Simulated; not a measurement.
# NaH: band gap under pressure

NaH, cubic, space group Fm3̄m (No. 225), a = 4.791 Å. The cell was relaxed at a row of set volumes; bands by the unnamed code with PBEsol.

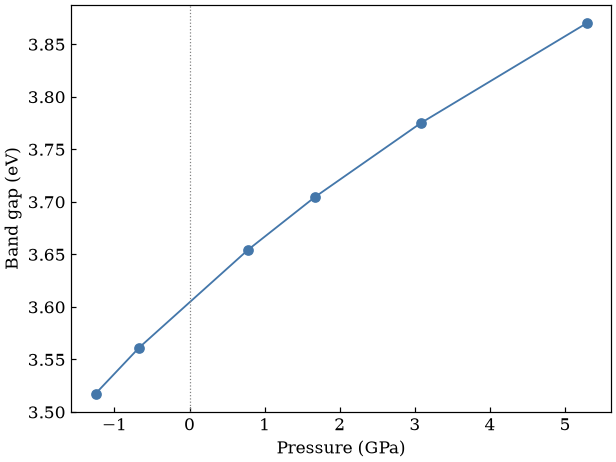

Near zero pressure the gap widens by about 64 meV/GPa. At 5.3 GPa it has come to 3.87 eV. The curve flattens towards high pressure. Negative pressure stands for a crystal that is stretched. The gap itself is probably too small, as PBEsol gaps mostly are.

Unless a measurement is named, the values are calculated.

Wall times in the study that this comes from, which may hold more runs than are used here (unnamed code, PBEsol, NaH, 2 atoms, cutoff 420 eV), all on 4 threads of Arm Neoverse V1, shared host:

| run | k-mesh | dense mesh | runs | wall time |
| --- | --- | --- | --- | --- |
| SCF | 6×6×6 | – | 1 | 0.27 s |
| cell relaxation | 8×8×8 | – | 2 | 0.58 to 1.1 s each |
| SCF | 8×8×8 | – | 6 | 0.32 to 0.38 s each |
| SCF, dense-mesh levels and bands, from a saved state | 8×8×8 | 16×16×16 | 1 | 0.8 s |
| SCF and states at listed k-points, from a saved state | 8×8×8 | – | 16 | 0.4 to 0.82 s each |
| SCF, dense-mesh levels and bands, from a saved state | 8×8×8 | 18×18×18 | 5 | 0.89 to 0.92 s each |
